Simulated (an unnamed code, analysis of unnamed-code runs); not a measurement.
# Monovacancy in Cu: vacancy formation, PBEsol

Aim: the vacancy formation of the monovacancy in Cu, to be set beside the measurement. Set-up: PBEsol, 64-site cell, PBEsol lattice, 420 eV, k: 3x3x3 Gamma-centred. The model is a cell of 64 host atoms with 1 Cu taken out. The formation energy is the energy of the cell with the vacancy less that of the same number of atoms in the perfect cell. A local or semilocal functional is the cheapest first rung.

Measured beforehand: Vacancy formation energy: 1.28 eV (quoted in “Nonuniversal structure of point defects in face-centered cubic metals”, 2021, Pui-Wai Ma and S. L. Dudarev, quoting earlier work (1991)). Vacancy formation energy: 1.19 eV (quoted in “Vacancy-formation energies for fcc and bcc transition metals”, 1995, T. Korhonen, M. J. Puska, R. M. Nieminen, quoting earlier work (1992)).

Main program and level: unnamed code; plane-wave PAW DFT, PBEsol; relaxation of all atoms of a defect supercell.

## Step 1: The structure

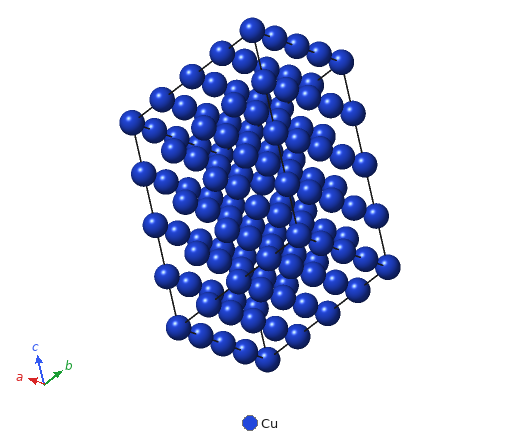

Start, viewed slightly off an axis; copper blue. Some periodic images of atoms are drawn too.

The cell holds 63 atoms: 63 Cu. Cell: a = 10.081 Å, b = 10.081 Å, c = 10.081 Å, α = 60.0°, β = 60.0°, γ = 60.0°. It derives from Cu (space group Fm-3m). Nearest the centre at fractional (0.500, 0.500, 0.500): Cu31 at 2.52 Å, Cu54 at 2.52 Å, Cu27 at 2.52 Å, Cu28 at 2.52 Å, Cu40 at 2.52 Å, Cu45 at 2.52 Å, Cu39 at 2.52 Å, Cu57 at 2.52 Å.

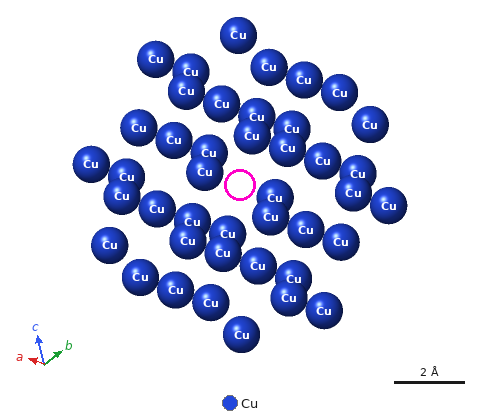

The atoms within 5 Å of the centre. A ring marks the centre wherever it is empty.

The host's primitive cell comes from a first run (plane-wave PAW DFT, PBEsol; relaxation of the host's cell and atoms): vectors of 2.520, 2.520 and 2.520 Å. That is 11.32 Å³ an atom, 4.2 % under the diffraction cell's volume. The supercell is built on it.

## Step 2: Relaxation, charge 0

Every later number rests on the structure around the defect, so the atoms are relaxed at the host's lattice first.

Input file relax/input.yaml:

```yaml
relax:
  f_tol: 0.02
  max_steps: 80
  escape_saddle: false
crystal:
  lattice:
    - [0.0, 7.12805788, 7.12805788]
    - [7.12805788, 0.0, 7.12805788]
    - [7.12805788, 7.12805788, 0.0]
  atoms:
    - { symbol: Cu, position: [0.0, 0.0, 0.0] }
    - { symbol: Cu, position: [0.0, 0.0, 0.25] }
    - { symbol: Cu, position: [0.0, 0.0, 0.5] }
    - { symbol: Cu, position: [0.0, 0.0, 0.75] }
    - { symbol: Cu, position: [0.0, 0.25, 0.0] }
    - { symbol: Cu, position: [0.0, 0.25, 0.25] }
    - { symbol: Cu, position: [0.0, 0.25, 0.5] }
    - { symbol: Cu, position: [0.0, 0.25, 0.75] }
    - { symbol: Cu, position: [0.0, 0.5, 0.0] }
    - { symbol: Cu, position: [0.0, 0.5, 0.25] }
    - { symbol: Cu, position: [0.0, 0.5, 0.5] }
    - { symbol: Cu, position: [0.0, 0.5, 0.75] }
    - { symbol: Cu, position: [0.0, 0.75, 0.0] }
    - { symbol: Cu, position: [0.0, 0.75, 0.25] }
    - { symbol: Cu, position: [0.0, 0.75, 0.5] }
    - { symbol: Cu, position: [0.0, 0.75, 0.75] }
    - { symbol: Cu, position: [0.25, 0.0, 0.0] }
    - { symbol: Cu, position: [0.25, 0.0, 0.25] }
    - { symbol: Cu, position: [0.25, 0.0, 0.5] }
    - { symbol: Cu, position: [0.25, 0.0, 0.75] }
    - { symbol: Cu, position: [0.25, 0.25, 0.0] }
    - { symbol: Cu, position: [0.25, 0.25, 0.25] }
    - { symbol: Cu, position: [0.25, 0.25, 0.5] }
    - { symbol: Cu, position: [0.25, 0.25, 0.75] }
    - { symbol: Cu, position: [0.25, 0.5, 0.0] }
    - { symbol: Cu, position: [0.25, 0.5, 0.25] }
    - { symbol: Cu, position: [0.25, 0.5, 0.5] }
    - { symbol: Cu, position: [0.25, 0.5, 0.75] }
    - { symbol: Cu, position: [0.25, 0.75, 0.0] }
    - { symbol: Cu, position: [0.25, 0.75, 0.25] }
    - { symbol: Cu, position: [0.25, 0.75, 0.5] }
    - { symbol: Cu, position: [0.25, 0.75, 0.75] }
    - { symbol: Cu, position: [0.5, 0.0, 0.0] }
    - { symbol: Cu, position: [0.5, 0.0, 0.25] }
    - { symbol: Cu, position: [0.5, 0.0, 0.5] }
    - { symbol: Cu, position: [0.5, 0.0, 0.75] }
    - { symbol: Cu, position: [0.5, 0.25, 0.0] }
    - { symbol: Cu, position: [0.5, 0.25, 0.25] }
    - { symbol: Cu, position: [0.5, 0.25, 0.5] }
    - { symbol: Cu, position: [0.5, 0.25, 0.75] }
    - { symbol: Cu, position: [0.5, 0.5, 0.0] }
    - { symbol: Cu, position: [0.5, 0.5, 0.25] }
    - { symbol: Cu, position: [0.5, 0.5, 0.75] }
    - { symbol: Cu, position: [0.5, 0.75, 0.0] }
    - { symbol: Cu, position: [0.5, 0.75, 0.25] }
    - { symbol: Cu, position: [0.5, 0.75, 0.5] }
    - { symbol: Cu, position: [0.5, 0.75, 0.75] }
    - { symbol: Cu, position: [0.75, 0.0, 0.0] }
    - { symbol: Cu, position: [0.75, 0.0, 0.25] }
    - { symbol: Cu, position: [0.75, 0.0, 0.5] }
    - { symbol: Cu, position: [0.75, 0.0, 0.75] }
    - { symbol: Cu, position: [0.75, 0.25, 0.0] }
    - { symbol: Cu, position: [0.75, 0.25, 0.25] }
    - { symbol: Cu, position: [0.75, 0.25, 0.5] }
    - { symbol: Cu, position: [0.75, 0.25, 0.75] }
    - { symbol: Cu, position: [0.75, 0.5, 0.0] }
    - { symbol: Cu, position: [0.75, 0.5, 0.25] }
    - { symbol: Cu, position: [0.75, 0.5, 0.5] }
    - { symbol: Cu, position: [0.75, 0.5, 0.75] }
    - { symbol: Cu, position: [0.75, 0.75, 0.0] }
    - { symbol: Cu, position: [0.75, 0.75, 0.25] }
    - { symbol: Cu, position: [0.75, 0.75, 0.5] }
    - { symbol: Cu, position: [0.75, 0.75, 0.75] }
basis:
  ecutwfc: 420
  xc_grid: 2
hamiltonian:
  xc: pbesol
kpoints:
  mp_grid: { grid: [3, 3, 3] }
scf:
  occupations: { method: methfessel_paxton, width: 0.1 }
  max_iter: 120
output:
  forces: true
checkpoint:
  write: "../relax.run"
  compress: false
  write_wavefunctions: true
  write_every: 100000
```

Command:

```
$ dft run input.yaml --threads 4 --pin off --max-ram 14131MiB --backend cpu --events-out ev --progress --plain --runs-dir out
```

Numbers of over 12 decimals in the logs are rounded to 6 here.

The log of the run:

```text
[... repeated set-up lines and file paths are left out, and long positions are rounded to six places ...]
Engine: dft, x86_64-unknown-linux-gnu
Pseudopotentials: kind: paw
Pseudopotential: Cu, paw, valence charge 19, recommended cutoff 420 eV (normal), Cu.paw
Functional definition: PBEsol
  exchange = pbesol_x
  correlation = pbesol_c
Crystal: 63 atoms, lattice volume = 724.342 Å³
Basis set: ecut = 420 eV, 14163 PW (Γ), exchange–correlation on 144×144×144 points (8 copies of the dense FFT grid, shifted against one another)
Bands: 719, of which v1, the nominal top of the filled ones, is band 599 counted from 1 (598 counted from 0)
Symmetry: 48 space group operations
Space group: Fm-3m (ITA 225), of the structure as read, at distance tolerance 9.0e-5 Å
k-points: 4 of 27
Non-local potential: Cu, projectors of the file, l = 0: 3, l = 1: 2, l = 2: 3, l = 3: 1
PAW form: soft (Blöchl's): semilocal exchange-correlation on the pseudo side does not see the compensation charge
PAW frozen core: Cu, regenerated for the run's functional, and the local potential with it (the file was generated under x = pbe(κ = 0.804, μ = 0.219515), c = pbe(β = 0.066725))
PAW one-centre angular grid: Cu, 590 points (default); XC on 64 Gauss nodes
Initial density: superposition of atomic densities (neutral atoms: chi_scale 0, normalization atom), corrected by the library's trained network
Initial wavefunctions: pseudopotential atomic-orbital guess
Functional: x = pbesol(κ = 0.804, μ = 0.123457), c = pbesol(β = 0.046)
SCF iter   1: F=—  HF=-415091.514973 eV  |F-HF|=—  |Δ(HF+E_count)|=         —  Δρ=2.15e-2  dr2=1.76e0  ethr=1.77e-3  ⟨swp⟩=5.0  Hψ=9523  notcnv=0  defer=169
preconditioner: auto → Kerker (q_TF=auto, 2.967 Å⁻¹)  [metal: Δε(μ)=0.037 eV  Ē_g=10.265 eV  σ=0.100 eV  W_gap=0.30  n_scr=330 (ndim 8)  ℏωp=36.3 eV  f_vac=0.007  D(μ)=16.83/eV (n_scr^D=112)]
SCF iter   2: F=—  HF=-415091.135603 eV  |F-HF|=—  |Δ(HF+E_count)|=   3.79e-1  S|Δr|=    0.00e0  Δρ=2.45e-3  dr2=4.17e-2  ethr=1.47e-4  ⟨swp⟩=2.0  Hψ=4547  notcnv=0  defer=424
SCF iter   3: F=—  HF=-415091.119031 eV  |F-HF|=—  |Δ(HF+E_count)|=   1.66e-2  S|Δr|=    0.00e0  Δρ=2.41e-3  dr2=3.50e-2  ethr=3.48e-6  ⟨swp⟩=2.8  Hψ=4686  notcnv=0  defer=424
SCF iter   4: F=—  HF=-415091.108107 eV  |F-HF|=—  |Δ(HF+E_count)|=   1.09e-2  S|Δr|=    0.00e0  Δρ=3.18e-4  dr2=1.75e-3  ethr=2.93e-6  ⟨swp⟩=2.0  Hψ=3659  notcnv=0  defer=424
SCF iter   5: F=—  HF=-415091.108213 eV  |F-HF|=—  |Δ(HF+E_count)|=   1.06e-4  S|Δr|=    0.00e0  Δρ=2.04e-4  dr2=3.79e-4  ethr=1.47e-7  ⟨swp⟩=2.0  Hψ=3808  notcnv=0  defer=424
SCF iter   6: F=—  HF=-415091.108156 eV  |F-HF|=—  |Δ(HF+E_count)|=   5.63e-5  S|Δr|=    0.00e0  Δρ=1.23e-4  dr2=2.22e-4  ethr=3.17e-8  ⟨swp⟩=2.0  Hψ=3954  notcnv=0  defer=424
SCF iter   7: F=—  HF=-415091.108139 eV  |F-HF|=—  |Δ(HF+E_count)|=   1.70e-5  S|Δr|=    0.00e0  Δρ=2.47e-5  dr2=1.09e-5  ethr=1.85e-8  ⟨swp⟩=2.0  Hψ=3622  notcnv=0  defer=424
SCF iter   8: F=-415091.108136 eV  HF=-415091.108138 eV  |F-HF|=2.27e-6  |Δ(HF+E_count)|=   1.05e-6  S|Δr|=    0.00e0  Δρ=1.01e-5  dr2=2.90e-6  ethr=8.35e-10  ⟨swp⟩=3.2  Hψ=7210  notcnv=0
SCF 1 converged in 8 iterations: F = -415091.108136 eV  dr2 = 2.90e-6
  greatest PAW one-centre occupation: 1.000 electrons in one spin orbital (limit 2), on the Cu atom at site 57 (counted from 0), in its partial waves of l = 0
relax step   1: F+E_penalty+E_count = -415091.10813610 eV  Δ(F+E_penalty+E_count) = +0.000e0 eV  max|allowed force component| = 1.261e-1 eV/Å  Δτ_max = 0.0000 Å  (8 SCF iters, dr2 threshold 1.00e-5 eV, accepted)
[... the SCF cycles and remarks between the steps are left out from here to the last step ...]
relax step   2: F+E_penalty+E_count = -415091.12550450 eV  Δ(F+E_penalty+E_count) = -1.737e-2 eV  max|allowed force component| = 8.553e-2 eV/Å  Δτ_max = 0.0083 Å  (7 SCF iters, dr2 threshold 9.94e-7 eV, accepted)
relax step   3: F+E_penalty+E_count = -415091.13925170 eV  Δ(F+E_penalty+E_count) = -1.375e-2 eV  max|allowed force component| = 3.662e-3 eV/Å  Δτ_max = 0.0171 Å  (8 SCF iters, dr2 threshold 4.57e-7 eV, accepted)
iter 1 solved again at ethr=3.61e-11 eV; its pass at ethr=3.10e-3 eV (dr2=4.32e-7 eV) is discarded
SCF iter   1: F=—  HF=-415091.139282 eV  |F-HF|=—  |Δ(HF+E_count)|=         —  Δρ=8.79e-6  dr2=4.32e-7  ethr=3.61e-11  ⟨swp⟩=1.0  Hψ=7949  notcnv=0  defer=396
SCF iter   2: F=-415091.139252 eV  HF=-415091.139252 eV  |F-HF|=3.23e-8  |Δ(HF+E_count)|=   2.97e-5  S|Δr|=    0.00e0  Δρ=2.29e-6  dr2=8.72e-8  ethr=8.35e-12  ⟨swp⟩=2.0  Hψ=9973  notcnv=0
SCF 4 converged in 2 iterations: F = -415091.139252 eV  dr2 = 8.72e-8
relax step   4: F+E_penalty+E_count = -415091.13925212 eV  Δ(F+E_penalty+E_count) = -4.143e-7 eV  max|allowed force component| = 3.659e-3 eV/Å  Δτ_max = 0.0000 Å  (2 SCF iters, accepted)
NSCF: frozen V_eff on 4 k-points
the band table was solved once a step of the walk had ended and its energy, with any forces and stress, was formed, with the checks that follow a solve (8365 applications of the Hamiltonian). They found nothing against the state; [...]
SCF converged after 2 iterations
Stability not checked: this state was not tested for a lower state beside it, because cold or Methfessel-Paxton smearing, or corrected tetrahedra, fill the levels in a way that the test cannot read (fill_not_monotonic; see scf.lower_state_search)
Free energy (F): -415091.139252 eV
Harris-Foulkes:  -415091.139252 eV  (|F-HF|=3.23e-8)
Internal energy: -415091.168033 eV  (E = F + TS)
E sigma→0 (E₀):  -415091.146447 eV
Entropy (-TS):   0.028780 eV (0.457 meV/atom)
Fermi energy:    17.068395 eV
--- Per-component energies (eV) ---
  E_band       = -22178.197573
  E_kinetic    = 18933.254563
  E_local      = -254291.564570  (includes V_loc(G=0)·N_el)
  E_nonlocal   = 24639.888512
  E_hartree    = 112046.097985
  E_xc         = -5626.874963
  E_vxc        = -7293.829115  (∫ρ·V_xc dr)
  E_paw        = -102429.143164  (= ΣΔE_a)
  E_vpaw       = -28258.171349  (= ΣTr[D̂ρ^β])
  E_aug_tail   = 0.013845  (compensation charges beyond the density's cutoff)
  E_ewald      = -208375.830978
  E_core_change = 12.990738  (= ΣΔE_core)
  E_smearing   = 0.028780  (= −TS)
  E_closure    = 0.000000  (closes the sum)
  Σ components = -415091.139252   (vs F -415091.139252, Δ=0.00e0)
--- Forces (eV/Å), atoms counted from 1 ---
  atom   1  Cu     0.00000000    -0.00000000     0.00000000
  atom   2  Cu     0.00095545     0.00095545     0.00000000
  [... 24 atoms left out ...]
  atom  27  Cu    -0.00000000    -0.00105453    -0.00105453
  atom  28  Cu     0.00105453    -0.00000000    -0.00105453
  [... 2 atoms left out ...]
  atom  31  Cu     0.00105453    -0.00105453     0.00000000
  [... 7 atoms left out ...]
  atom  39  Cu    -0.00105453     0.00000000    -0.00105453
  atom  40  Cu    -0.00000000     0.00105453    -0.00105453
  [... 2 atoms left out ...]
  atom  43  Cu     0.00105453     0.00105453    -0.00000000
  [... 1 atom left out ...]
  atom  45  Cu     0.00000000    -0.00105453     0.00105453
  atom  46  Cu     0.00105453    -0.00000000     0.00105453
  [... 7 atoms left out ...]
  atom  54  Cu    -0.00105453     0.00105453     0.00000000
  [... 3 atoms left out ...]
  atom  58  Cu    -0.00000000     0.00105453     0.00105453
  [... 5 atoms left out ...]
  max |Σ_I F_I| component: 8.13e-18 eV/Å
--- Band table (eV) ---
  k-point 0: bands = ["-95.2104", "-95.1969", "-95.1935", "-95.1935", [... 711 left out ...] "30.0350", "30.0350", "30.0350", "30.0437"]
  k-point 1: bands = ["-95.2104", "-95.1962", "-95.1946", "-95.1934", [... 711 left out ...] "29.8778", "29.8945", "29.9647", "29.9647"]
  [... further k-points left out ...]
--- Relaxed structure (4 steps of the walk, 4 accepted, 0 SCFs on fresh bases) ---
  F+E_penalty+E_count = -415091.13925212 eV   max|allowed force component| = 3.659e-3 eV/Å
  atoms:
    - { symbol: Cu, position: [0, 0, 0] }
    - { symbol: Cu, position: [0, 0, 0.249664] }
    [... 24 atoms left out ...]
    - { symbol: Cu, position: [0.252521, 0.5, 0.5] }
    - { symbol: Cu, position: [0.252521, 0.5, 0.747479] }
    [... 2 atoms left out ...]
    - { symbol: Cu, position: [0.252521, 0.747479, 0.5] }
    [... 7 atoms left out ...]
    - { symbol: Cu, position: [0.5, 0.252521, 0.5] }
    - { symbol: Cu, position: [0.5, 0.252521, 0.747479] }
    [... 2 atoms left out ...]
    - { symbol: Cu, position: [0.5, 0.5, 0.747479] }
    [... 1 atom left out ...]
    - { symbol: Cu, position: [0.5, 0.747479, 0.252521] }
    - { symbol: Cu, position: [0.5, 0.747479, 0.5] }
    [... 7 atoms left out ...]
    - { symbol: Cu, position: [0.747479, 0.252521, 0.5] }
    [... 3 atoms left out ...]
    - { symbol: Cu, position: [0.747479, 0.5, 0.5] }
    [... 5 atoms left out ...]
```

The job ended after 2.6 min (4 threads of AMD EPYC 7R13 (Zen 3), shared host; peak memory 10 GiB).

The steps of the relaxation:

```
step  energy less that of the first step (eV)  largest force component (eV/Å)
   1                                   0.0000                          0.1261
   2                                  -0.0174                          0.0855
   3                                  -0.0311                          0.0037
   4                                  -0.0311                          0.0037
```

Forces are held to the 48 operations that the run works with; a distortion that breaks them can't arise in this run.

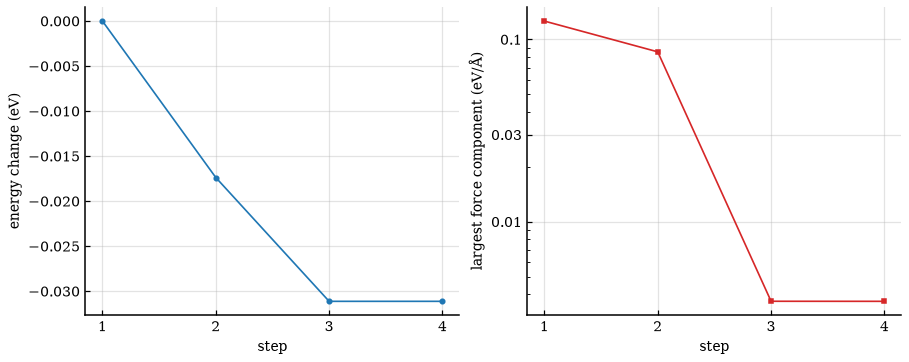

Energy and largest force along the relaxation.

The atoms that moved most (Å):

```
atom      dx      dy      dz  length
Cu31  -0.018   0.018   0.000   0.025
Cu28  -0.018   0.000   0.018   0.025
Cu27   0.000   0.018   0.018   0.025
Cu45   0.000   0.018  -0.018   0.025
Cu42   0.018   0.018   0.000   0.025
Cu43  -0.018  -0.018   0.000   0.025
Cu40   0.000  -0.018   0.018   0.025
Cu58   0.000  -0.018  -0.018   0.025
```

The atoms nearest to the centre after the run:

```
atom  distance (Å)
Cu31         2.495
Cu28         2.495
Cu27         2.495
Cu45         2.495
Cu42         2.495
Cu43         2.495
Cu40         2.495
Cu58         2.495
Cu54         2.495
Cu57         2.495
Cu46         2.495
Cu39         2.495
```

Read from the output:

```
free energy      : -415091.1393 eV
smearing term TS : -0.02878 eV
```

The relaxation ends 0.5 meV an atom lower, with a largest force component of 0.0037 eV/Å.

## Step 3: Defect-free supercell

The perfect cell is run with the same cutoff and k-points as the defect cell, so that sampling errors largely cancel in the difference.

This step: plane-wave PAW DFT, PBEsol; single point of the defect-free supercell.

System of this step: The cell holds 64 atoms: 64 Cu. Cell: a = 10.081 Å, b = 10.081 Å, c = 10.081 Å, α = 60.0°, β = 60.0°, γ = 60.0°.

Input file host/input.yaml:

```yaml
crystal:
  lattice:
    - [0.0, 7.1280578849, 7.1280578849]
    - [7.1280578849, 0.0, 7.1280578849]
    - [7.1280578849, 7.1280578849, 0.0]
  atoms:
    - { symbol: Cu, position: [0.0, 0.0, 0.0] }
    - { symbol: Cu, position: [0.0, 0.0, 0.25] }
    - { symbol: Cu, position: [0.0, 0.0, 0.5] }
    - { symbol: Cu, position: [0.0, 0.0, 0.75] }
    - { symbol: Cu, position: [0.0, 0.25, 0.0] }
    - { symbol: Cu, position: [0.0, 0.25, 0.25] }
    - { symbol: Cu, position: [0.0, 0.25, 0.5] }
    - { symbol: Cu, position: [0.0, 0.25, 0.75] }
[... 50 atom lines left out ...]
    - { symbol: Cu, position: [0.75, 0.5, 0.5] }
    - { symbol: Cu, position: [0.75, 0.5, 0.75] }
    - { symbol: Cu, position: [0.75, 0.75, 0.0] }
    - { symbol: Cu, position: [0.75, 0.75, 0.25] }
    - { symbol: Cu, position: [0.75, 0.75, 0.5] }
    - { symbol: Cu, position: [0.75, 0.75, 0.75] }
basis:
  ecutwfc: 420
  xc_grid: 2
hamiltonian:
  xc: pbesol
kpoints:
  mp_grid: { grid: [3, 3, 3] }
scf:
  occupations: { method: methfessel_paxton, width: 0.1 }
  max_iter: 120
output:
  forces: true
```

The log of the run:

```text
[...]
Crystal: 64 atoms, lattice volume = 724.342 Å³
Basis set: ecut = 420 eV, 14163 PW (Γ), exchange–correlation on 144×144×144 points (8 copies of the dense FFT grid, shifted against one another)
Bands: 672, of which v1, the nominal top of the filled ones, is band 608 counted from 1 (607 counted from 0)
Symmetry: 3072 space group operations
[...]
k-points: 4 of 27
[...]
SCF iter   1: F=—  HF=-421681.664092 eV  |F-HF|=—  |Δ(HF+E_count)|=         —  Δρ=2.09e-2  dr2=1.63e0  ethr=1.77e-3  ⟨swp⟩=3.8  Hψ=7309  notcnv=0  defer=64
[...]
SCF iter   7: F=-421681.279031 eV  HF=-421681.279031 eV  |F-HF|=1.23e-8  |Δ(HF+E_count)|=   1.58e-6  S|Δr|=    0.00e0  Δρ=2.10e-6  dr2=2.63e-8  ethr=5.96e-11  ⟨swp⟩=4.2  Hψ=8577  notcnv=0
SCF 1 converged in 7 iterations: F = -421681.279031 eV  dr2 = 2.63e-8
[...]
SCF converged after 7 iterations
[...]
Free energy (F): -421681.279031 eV
[...]
Internal energy: -421681.305436 eV  (E = F + TS)
E sigma→0 (E₀):  -421681.285632 eV
Entropy (-TS):   0.026406 eV (0.413 meV/atom)
Fermi energy:    17.449047 eV
[...]
```

Elapsed: 31 s, on 4 threads; peak memory 7.4 GiB.

This step gave:

```
free energy      : -421681.2790 eV
smearing term TS : -0.02641 eV
```

## Step 4: Summary of results

```
energy gained by relaxing the atoms           : 0.03 eV
vacancy formation energy at fixed volume, 0 K : 1.37 eV
time of the whole chain                       : 3.2 min on 4 threads
```

What this shows: Vacancy formation energy: computed 1.37 eV, measured 1.28 eV and 1.19 eV; 0.09 eV above the nearest measurement. The calculation is for 0 K; measured enthalpies come from near the melting point and hold vibrational and anharmonic parts. Semilocal functionals misjudge the energy of a vacancy's internal surface; LDA and PBEsol usually give larger values than PBE.

[Logs are printed without paths, hosts, clocks, repeated set-up lines and the standing remarks that a program may print on its own settings, such as how far it seeks lower states.]

[Hosts, paths, dates, database ids (printed as entryN), source tags and the programs' standing remarks are cut or masked in the printed files.]

[For some hosts the program warned that the k-mesh of the response run may be too coarse for force constants and the static dielectric constant; such warnings are not shown here.]
